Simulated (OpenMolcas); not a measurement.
**Pr³⁺: multiconfigurational calculation**

Pr³⁺, among 12 point charges of −0.5 e at 2.79 Å, cuboctahedron (Oh), whose field is part of the energies. Computed at this level: state-averaged CASSCF, active space 2 electrons in the shell 4f, basis ANO-RCC-VTZP, DKH2 scalar Hamiltonian, spin-orbit coupling by RASSI with atomic mean-field integrals (OpenMolcas).

## The input
```
&GATEWAY
Coord
1

Pr 0.0 0.0 0.0
Basis=ANO-RCC-VTZP
Group=XYZ
NoMove
AngMom=0.0 0.0 0.0
AMFI
XField
6 Angstrom 0
1.972828 1.972828 0.000000 -0.500000
1.972828 -1.972828 0.000000 -0.500000
0.000000 1.972828 1.972828 -0.500000
0.000000 1.972828 -1.972828 -0.500000
1.972828 0.000000 1.972828 -0.500000
1.972828 0.000000 -1.972828 -0.500000
&SEWARD
&RASSCF
FileOrb=start.orb
Symmetry=1
Spin=3
nActEl=2 0 0
Inactive=15 12
Ras2=0 7
CIRoot=21 21 1
SDav=21
CIMx=300
Iter=120 100
PrWF=0.3
OrbListing=Nothing
MaxOrb=0
>>> COPY $Project.JobIph JOB001
&RASSCF
FileOrb=start.orb
Symmetry=1
Spin=1
nActEl=2 0 0
Inactive=15 12
Ras2=0 7
CIRoot=28 28 1
SDav=28
CIMx=300
Iter=120 100
PrWF=0.3
OrbListing=Nothing
MaxOrb=0
CIOnly
>>> COPY $Project.JobIph JOB002
&RASSI
NrOfJobIphs=2 21 27
1 2 3 4 5 6 7 8 9 10 11 12 13 14 15 16 17 18 19 20 21
1 2 3 4 5 6 7 8 9 10 11 12 13 14 15 16 17 18 19 20 21 22 23 24 25 26 27
IphNames
JOB001
JOB002
EJob
SpinOrbit
DIPRint=1.0
SOCoupling=1000.0
Subsets=2
Property=9
'ANGMOM' 1 'ANGMOM' 2 'ANGMOM' 3 'MLTPL  1' 1 'MLTPL  1' 2 'MLTPL  1' 3
'AMFI' 1 'AMFI' 2 'AMFI' 3
SOProperty=3
'ANGMOM' 1 'ANGMOM' 2 'ANGMOM' 3
```

The file start.orb holds starting orbitals from an earlier step. A driver script formed the levels outside the program, from RASSI's spin-orbit matrix and the active-space energies, averaged over the components of each term or state.

Run as:
```bash
OMP_NUM_THREADS=1 MOLCAS_MEM=2252 MOLCAS_PROJECT=a pymolcas a.inp > a.log  # once for each step of the input, in one work folder
```

## Log (extracts)
```
--- SEWARD ---
Basis set label: PR.ANO-RCC...8S7P5D3F2G1H.

      Electronic valence basis set:
      ------------------
      Associated Effective Charge  59.000000 au
      Associated Actual Charge     59.000000 au
      Nuclear Model: Point charge

      Shell  nPrim  nBasis  Cartesian Spherical Contaminant
         s      25       8        X
         p      22       7        X
         d      15       5                 X
         f      11       3                 X
         g       4       2                 X
         h       2       1                 X
                  Relativistic Douglas-Kroll-Hess integrals:
                    - DKH order of Hamiltonian: 2
                    - DKH order of Properties : 0
                  Atomic mean-field integrals
--- RASSCF ---
Wave function specifications:
      -----------------------------

      Number of closed shell electrons          54
      Number of electrons in active shells       2
      Max number of holes in RAS1 space          0
      Max nr of electrons in RAS3 space          0
      Number of inactive orbitals               27
      Number of active orbitals                  7
      Number of secondary orbitals              70
      Spin quantum number                      1.0
      State symmetry                             1
Orbital specifications:
      -----------------------

      Symmetry species                           1   2
                                                ag  au
      Frozen orbitals                            0   0
      Inactive orbitals                         15  12
      Active orbitals                            0   7
      RAS1 orbitals                              0   0
      RAS2 orbitals                              0   7
      RAS3 orbitals                              0   0
      Secondary orbitals                        36  34
      Deleted orbitals                           0   0
      Number of basis functions                 51  53
      Number of CSFs                            21
      Number of root(s) required                21
      Iter CI   SX   CI       RASSCF       Energy    max ROT     max BLB   max BLB  Level Ln srch  Step   QN
          iter iter root      energy       change     param      element    value   shift minimum  type update
 Nr of preliminary CI iterations:   1
      Total energies have been shifted. Add                -9000.00 au
        1   1   12    0  -231.81552388    0.00E+00  -8.10E-02   11  24 2 -1.75E-01*  0.25   0.00    SX    NO
        2   1   12    0  -231.86479378   -4.93E-02* -3.99E-02   12  26 1  6.38E-02*  0.47   0.00    SX    NO
        3   1   11    0  -231.87164223   -6.85E-03* -1.25E-02   10  24 1 -2.06E-02*  0.39   0.00    SX    NO
        4   1   10    0  -231.87251804   -8.76E-04* -5.95E-03   14  28 1  8.80E-03*  0.42   0.00    SX    NO
        5   1   10    0  -231.87265388   -1.36E-04* -1.43E-03   10  24 1 -3.33E-03*  0.41   0.74    QN   YES
        6   1    7    0  -231.87267721   -2.33E-05*  1.44E-04   12  22 2  4.94E-04*  0.41   1.04    QN   YES
        7   1    7    0  -231.87267754   -3.39E-07* -5.59E-05   12  22 2  1.33E-04*  0.41   1.34    QN   YES
        8   1    5    0  -231.87267757   -2.97E-08*  2.05E-05   12  16 2 -6.72E-06   0.41   0.99    QN   YES
        9   1    5    0  -231.87267757   -2.66E-10  -6.46E-06   12  16 2 -3.46E-06   0.41   0.73    QN   YES
      Convergence after  9 iterations
       10   1    5    0  -231.87267757   -8.19E-11  -6.46E-06   12  16 2 -2.10E-06   0.41   0.73    QN   YES
      Natural orbitals and occupation numbers for root  1
      sym 2:   0.081736   0.081736  -0.000000   0.656929   0.656929   0.261335   0.261335
      Natural orbitals and occupation numbers for root  2
      sym 2:   0.079404  -0.000000   0.655563   0.655563   0.265033   0.265033   0.079404
      Natural orbitals and occupation numbers for root  3
      sym 2:   0.079168   0.079168   0.655408  -0.000000   0.655408   0.265424   0.265424
::    RASSCF root number  1 Total energy:  -9231.90002723
::    RASSCF root number  2 Total energy:  -9231.90002723
::    RASSCF root number  3 Total energy:  -9231.90002723
::    RASSCF root number  4 Total energy:  -9231.89996310
::    RASSCF root number  5 Total energy:  -9231.89996310
::    RASSCF root number  6 Total energy:  -9231.89994497
::    RASSCF root number  7 Total energy:  -9231.89994497
::    RASSCF root number  8 Total energy:  -9231.89994497
::    RASSCF root number  9 Total energy:  -9231.89974368
::    RASSCF root number 10 Total energy:  -9231.89974368
::    RASSCF root number 11 Total energy:  -9231.89974368
::    RASSCF root number 12 Total energy:  -9231.87276018
::    RASSCF root number 13 Total energy:  -9231.87272208
::    RASSCF root number 14 Total energy:  -9231.87272208
::    RASSCF root number 15 Total energy:  -9231.87272208
::    RASSCF root number 16 Total energy:  -9231.87260402
::    RASSCF root number 17 Total energy:  -9231.87260402
::    RASSCF root number 18 Total energy:  -9231.87260402
::    RASSCF root number 19 Total energy:  -9231.77280558
::    RASSCF root number 20 Total energy:  -9231.77280558
::    RASSCF root number 21 Total energy:  -9231.77280558
--- RASSCF ---
Wave function specifications:
      -----------------------------

      Number of closed shell electrons          54
      Number of electrons in active shells       2
      Max number of holes in RAS1 space          0
      Max nr of electrons in RAS3 space          0
      Number of inactive orbitals               27
      Number of active orbitals                  7
      Number of secondary orbitals              70
      Spin quantum number                      0.0
      State symmetry                             1
Orbital specifications:
      -----------------------

      Symmetry species                           1   2
                                                ag  au
      Frozen orbitals                            0   0
      Inactive orbitals                         15  12
      Active orbitals                            0   7
      RAS1 orbitals                              0   0
      RAS2 orbitals                              0   7
      RAS3 orbitals                              0   0
      Secondary orbitals                        36  34
      Deleted orbitals                           0   0
      Number of basis functions                 51  53
      Number of CSFs                            28
      Number of root(s) required                28
      Iter CI   SX   CI       RASSCF       Energy    max ROT     max BLB   max BLB  Level Ln srch  Step   QN
          iter iter root      energy       change     param      element    value   shift minimum  type update
 Nr of preliminary CI iterations:   1
        1   1    0    0 -9231.80863466    0.00E+00   0.00E+00   14  30 2 -4.89E-03*  0.00   0.00    SX    NO
      Natural orbitals and occupation numbers for root  1
      sym 2:   0.001280   0.010369   0.736412   0.263132   0.823301   0.023324   0.142182
      Natural orbitals and occupation numbers for root  2
      sym 2:   0.832244   0.009715   0.279511   0.722916   0.027821   0.125891   0.001902
      Natural orbitals and occupation numbers for root  3
      sym 2:   0.030924   0.017126   0.000495   0.821045   0.764642   0.140870   0.224899
::    RASSCF root number  1 Total energy:  -9231.86905194
::    RASSCF root number  2 Total energy:  -9231.86905194
::    RASSCF root number  3 Total energy:  -9231.86905194
::    RASSCF root number  4 Total energy:  -9231.86892054
::    RASSCF root number  5 Total energy:  -9231.86882734
::    RASSCF root number  6 Total energy:  -9231.86882734
::    RASSCF root number  7 Total energy:  -9231.86882734
::    RASSCF root number  8 Total energy:  -9231.86876202
::    RASSCF root number  9 Total energy:  -9231.86876202
::    RASSCF root number 10 Total energy:  -9231.80403702
::    RASSCF root number 11 Total energy:  -9231.80403702
::    RASSCF root number 12 Total energy:  -9231.80380349
::    RASSCF root number 13 Total energy:  -9231.80380349
::    RASSCF root number 14 Total energy:  -9231.80380349
::    RASSCF root number 15 Total energy:  -9231.78367795
::    RASSCF root number 16 Total energy:  -9231.78367795
::    RASSCF root number 17 Total energy:  -9231.78365678
::    RASSCF root number 18 Total energy:  -9231.78365678
::    RASSCF root number 19 Total energy:  -9231.78365677
::    RASSCF root number 20 Total energy:  -9231.78356607
::    RASSCF root number 21 Total energy:  -9231.78343562
::    RASSCF root number 22 Total energy:  -9231.78343562
::    RASSCF root number 23 Total energy:  -9231.78343562
::    RASSCF root number 24 Total energy:  -9231.78338516
::    RASSCF root number 25 Total energy:  -9231.78338516
::    RASSCF root number 26 Total energy:  -9231.78338516
::    RASSCF root number 27 Total energy:  -9231.78334363
::    RASSCF root number 28 Total energy:  -9231.61650528
--- RASSI ---
SPIN-FREE ENERGIES:
  (Shifted by EMIN (a.u.) =      -9231.9000272315)

 SF State       Relative EMIN(au)   Rel lowest level(eV)    D:o, cm**(-1)      L_eff

     1             0.0000000000        0.0000000000              0.0000         5.0
     2             0.0000000000        0.0000000000              0.0000         5.0
     3             0.0000000000        0.0000000000              0.0000         5.0
     4             0.0000641349        0.0017451996             14.0760         5.0
     5             0.0000641349        0.0017451996             14.0760         5.0
     6             0.0000822607        0.0022384276             18.0541         5.0
     7             0.0000822607        0.0022384276             18.0541         5.0
     8             0.0000822607        0.0022384276             18.0541         5.0
     9             0.0002835466        0.0077156952             62.2313         5.0
    10             0.0002835466        0.0077156952             62.2313         5.0
    11             0.0002835466        0.0077156952             62.2313         5.0
    12             0.0272670493        0.7419742091           5984.4256         3.0
    13             0.0273051544        0.7430111035           5992.7887         3.0
    14             0.0273051544        0.7430111035           5992.7887         3.0
    15             0.0273051544        0.7430111035           5992.7887         3.0
    16             0.0274232112        0.7462235915           6018.6992         3.0
    17             0.0274232112        0.7462235915           6018.6992         3.0
    18             0.0274232112        0.7462235915           6018.6992         3.0
    22             0.0309752901        0.8428805828           6798.2904         4.0
    23             0.0309752901        0.8428805828           6798.2904         4.0
    24             0.0309752901        0.8428805828           6798.2904         4.0
    25             0.0311066884        0.8464561119           6827.1290         4.0
    26             0.0311998874        0.8489921872           6847.5838         4.0
    27             0.0311998874        0.8489921872           6847.5838         4.0
    28             0.0311998874        0.8489921872           6847.5838         4.0
    29             0.0312652087        0.8507696695           6861.9202         4.0
    30             0.0312652087        0.8507696695           6861.9202         4.0
    31             0.0959902096        2.6120266687          21067.4159         2.0
    32             0.0959902096        2.6120266687          21067.4159         2.0
    33             0.0962237411        2.6183813861          21118.6701         2.0
    34             0.0962237411        2.6183813861          21118.6701         2.0
    35             0.0962237411        2.6183813861          21118.6701         2.0
    36             0.1163492837        3.1660252974          25535.7161         6.0
    37             0.1163492837        3.1660252974          25535.7161         6.0
    38             0.1163704564        3.1666014374          25540.3630         6.0
    39             0.1163704564        3.1666014374          25540.3630         6.0
    40             0.1163704564        3.1666014374          25540.3630         6.0
    41             0.1164611578        3.1690695479          25560.2697         6.0
    42             0.1165916164        3.1726195058          25588.9020         6.0
    43             0.1165916164        3.1726195058          25588.9020         6.0
Eigenvalues of complex Hamiltonian:
   -----------------------------------
  (Shifted by EMIN (a.u.) =      -9231.9000272315)

 SO State       Relative EMIN(au)   Rel lowest level(eV)    D:o, cm**(-1)     J-value

     1            -0.0122231955        0.0000000000              0.0000         3.0
     2            -0.0122231955        0.0000000000              0.0000         3.0
     3            -0.0122231955        0.0000000001              0.0000         3.5
     4            -0.0121744552        0.0013262917             10.6973         2.8
     5            -0.0121744552        0.0013262912             10.6973         3.5
     6            -0.0120934705        0.0035299980             28.4714         1.6
     7            -0.0120934705        0.0035299984             28.4714         3.8
     8            -0.0120934705        0.0035299982             28.4714         3.8
     9            -0.0119786383        0.0066547416             53.6741         3.2
    10            -0.0018190611        0.2831109202           2283.4436         3.6
    11            -0.0018190611        0.2831109201           2283.4436         4.2
    12            -0.0018190611        0.2831109201           2283.4436         4.2
    13            -0.0017927373        0.2838272272           2289.2210         4.6
    14            -0.0017927373        0.2838272265           2289.2210         3.3
    15            -0.0017386491        0.2852990423           2301.0920         4.6
    16            -0.0017386491        0.2852990422           2301.0920         3.7
    17            -0.0017386491        0.2852990424           2301.0920         3.7
    18            -0.0016579399        0.2874952528           2318.8056         3.6
    19            -0.0016579398        0.2874952530           2318.8056         3.6
    20            -0.0016579398        0.2874952533           2318.8056         4.7
    21             0.0091050883        0.5803721687           4681.0172         4.8
    22             0.0091340462        0.5811601535           4687.3728         4.9
    23             0.0091340462        0.5811601535           4687.3728         4.9
    24             0.0091340462        0.5811601534           4687.3728         4.6
    25             0.0091615158        0.5819076385           4693.4016         4.7
    26             0.0091615158        0.5819076386           4693.4016         5.1
    27             0.0091615158        0.5819076384           4693.4016         4.7
    28             0.0091871836        0.5826060962           4699.0351         4.8
    29             0.0093248287        0.5863516103           4729.2447         5.5
    30             0.0093248287        0.5863516101           4729.2447         5.5
    31             0.0093248287        0.5863516098           4729.2447         3.2
    32             0.0093341671        0.5866057203           4731.2942         5.8
    33             0.0093341671        0.5866057199           4731.2942         3.6
    34             0.0188108308        0.8444788782           6811.1815         1.8
    35             0.0188108308        0.8444788781           6811.1815         1.8
    36             0.0188108308        0.8444788782           6811.1815         1.0
    37             0.0188566158        0.8457247490           6821.2301         2.0
    38             0.0188566158        0.8457247493           6821.2301         1.0
    39             0.0254139933        1.0241600825           8260.4081         2.9
    40             0.0254139933        1.0241600825           8260.4081         2.9
    41             0.0254139933        1.0241600826           8260.4081         3.3
Weights of the five most important spin-orbit-free states for each spin-orbit state.

 SO State  Total energy (au)           Spin-free states, spin, and weights
 -------------------------------------------------------------------------------------------------------
    1        -0.012223       3 1.0  0.2719    2 1.0  0.2313    5 1.0  0.1995    4 1.0  0.1703    1 1.0  0.0743
    2        -0.012223       4 1.0  0.3077    3 1.0  0.2861    1 1.0  0.2178    2 1.0  0.0735    5 1.0  0.0621
    3        -0.012223       5 1.0  0.2931    1 1.0  0.2853    2 1.0  0.2726    4 1.0  0.0767    3 1.0  0.0195
    4        -0.012174       8 1.0  0.2912    3 1.0  0.2191    7 1.0  0.2078    2 1.0  0.0715    6 1.0  0.0567
    5        -0.012174       6 1.0  0.3137    1 1.0  0.1779    7 1.0  0.1627    2 1.0  0.1538    8 1.0  0.0792
    6        -0.012093       8 1.0  0.2140   10 1.0  0.1853    9 1.0  0.1804    7 1.0  0.1731    4 1.0  0.1295
    7        -0.012093       8 1.0  0.2085   11 1.0  0.1877    6 1.0  0.1715    5 1.0  0.1607   10 1.0  0.1379
    8        -0.012093       6 1.0  0.2156    7 1.0  0.2069   11 1.0  0.1780    9 1.0  0.1453    4 1.0  0.1123
    9        -0.011979      11 1.0  0.3245   10 1.0  0.3245    9 1.0  0.3245   25 0.0  0.0256   16 1.0  0.0002
   10        -0.001819       4 1.0  0.3462    2 1.0  0.2006    1 1.0  0.2003    5 1.0  0.0928    8 1.0  0.0666
   11        -0.001819       4 1.0  0.2323    5 1.0  0.2067    3 1.0  0.1966    2 1.0  0.1596    6 1.0  0.0645
   12        -0.001819       5 1.0  0.3590    3 1.0  0.2043    1 1.0  0.1559    4 1.0  0.0800    6 1.0  0.0598
```

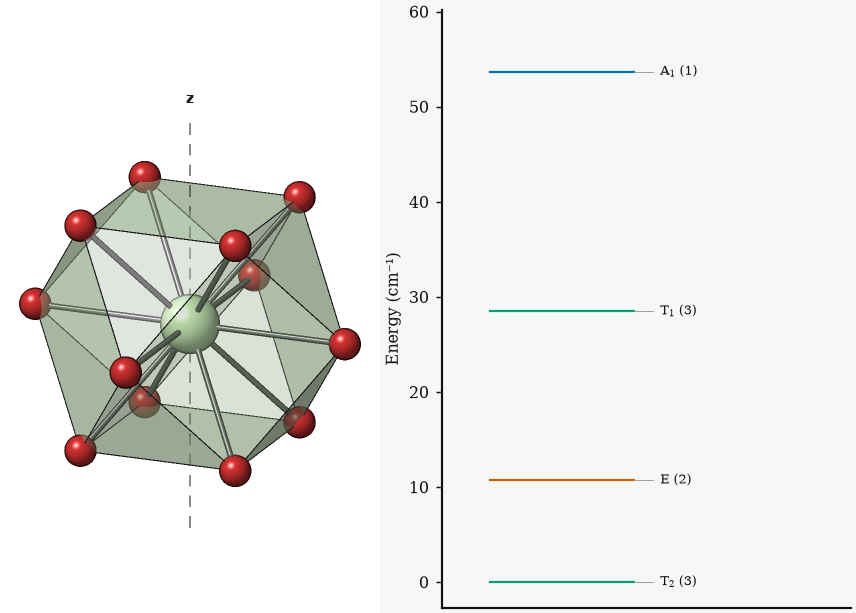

*Pr³⁺ (4f²) among 12 point charges of −0.5 e at 2.79 Å, arranged as: cuboctahedron (Oh), with its levels. Labels give the representation in O, Td, D4 or D3 as the site allows (double group for half-integer spin) where it could be assigned and, in brackets, the degeneracy; spin-free states, where drawn, share the zero of the spin-orbit levels.*

The ground level is T₂, 3-fold degenerate, 97 % from states of spin multiplicity 3 (of the 28 states of multiplicity 1, 27 enter the spin-orbit step), effective J = 4.00, with |mJ| = 3 the largest share (58 %). The next level lies at 11 cm⁻¹ (E). The lowest J multiplet spreads over 54 cm⁻¹.

## Results in brief

- outcome: converged
- energy of the lowest spin-free term: −9231.90003 hartree
- energy of the lowest spin-orbit level: −9231.91225 hartree
- largest spread among components of a term: 0.0 cm⁻¹
- hardware: 1 CPU thread, shared host
- wall time: 14 s

## Notes

Without dynamic correlation the splittings between terms come out too large, often by 20 to 50 %. Limits: point charges have no covalency.
